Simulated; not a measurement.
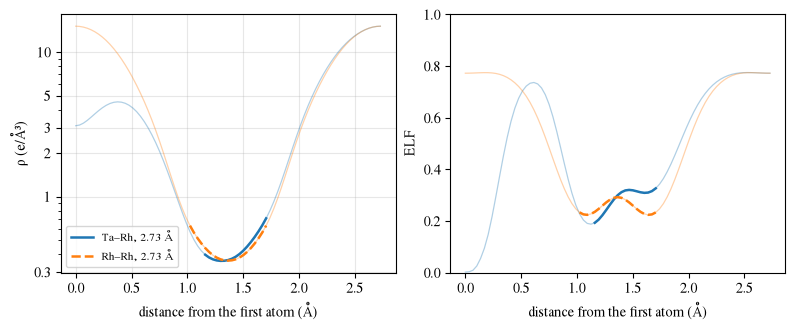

The picture shows: TaRh$_{3}$. Valence electron density and electron localisation function along straight lines between neighbouring atoms. Thin, pale parts lie inside the atomic spheres.

Space group Pm-3m; computed pressure about −3 GPa in this cell.

Theory: Kohn-Sham DFT of a periodic cell, PBEsol, built-in PAW.

Core electrons are frozen (PAW), and the valence fields are smoothed inside the atomic spheres.

```
Ta Rh
1.0
     3.86000    0.00000    0.00000
     0.00000    3.86000    0.00000
     0.00000    0.00000    3.86000
Ta Rh
1 3
Cartesian
  0.0000 0.0000 0.0000
  1.9300 1.9300 0.0000
  1.9300 0.0000 1.9300
  0.0000 1.9300 1.9300
```

> Compare the contacts.

Ta–Rh (2.73 Å): the density is about 0.36 e/Å³ at the midpoint; the ELF is about 0.30 at the midpoint; no localised pair shows between them.
Rh–Rh (2.73 Å): ρ is about 0.36 e/Å³ halfway; the ELF is about 0.30 at the midpoint (no shared electron pair shows on this line).

Timing: the PBEsol single point behind this (4 atoms in its input) took 1.5 s of wall time on 2 threads of Arm Neoverse V2, with a peak memory of 0.34 GiB. The host was shared with other jobs. The program was a development build.
